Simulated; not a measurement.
# The crystal structure of BaF₂

BaF₂, cubic, space group Fm3̄m (No. 225), with a = 6.246 Å. The picture shows the structure after relaxing cell and atoms with PBE.

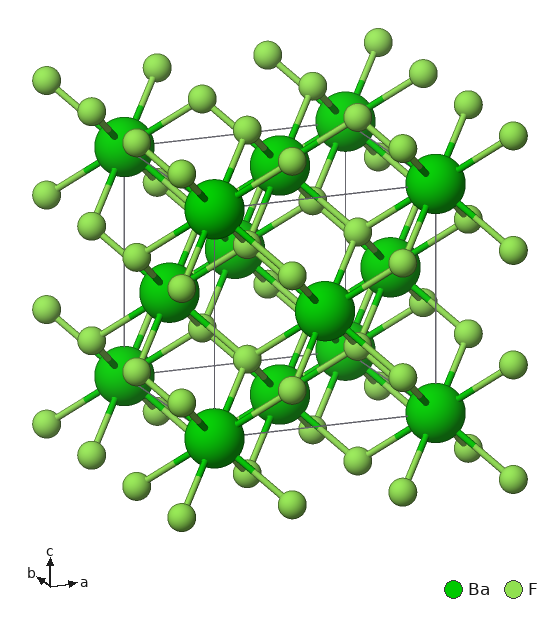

The frame is the conventional cell. Atoms beyond the cell are drawn where they complete the neighbours of those inside.

## Questions

1. How many F atoms surround each Ba, and how are they arranged?
2. And seen from F: to which atoms is it bound?
3. Which formula do these two numbers give?

## Answers

1. Eight F, at the corners of a regular cube, 2.70 Å away.
2. To four Ba.
3. Each Ba has 8 bonds to F and each F has 4 to Ba, so there are 8/4 = 2 F for each Ba: BaF₂.

Cost of the run (cell relaxation, PBE, BaF2, 3 atoms, k-mesh 8×8×8, cutoff 420 eV): 4.5 s of wall time on 2 threads of Intel Xeon Platinum 8488C (Sapphire Rapids), shared host.
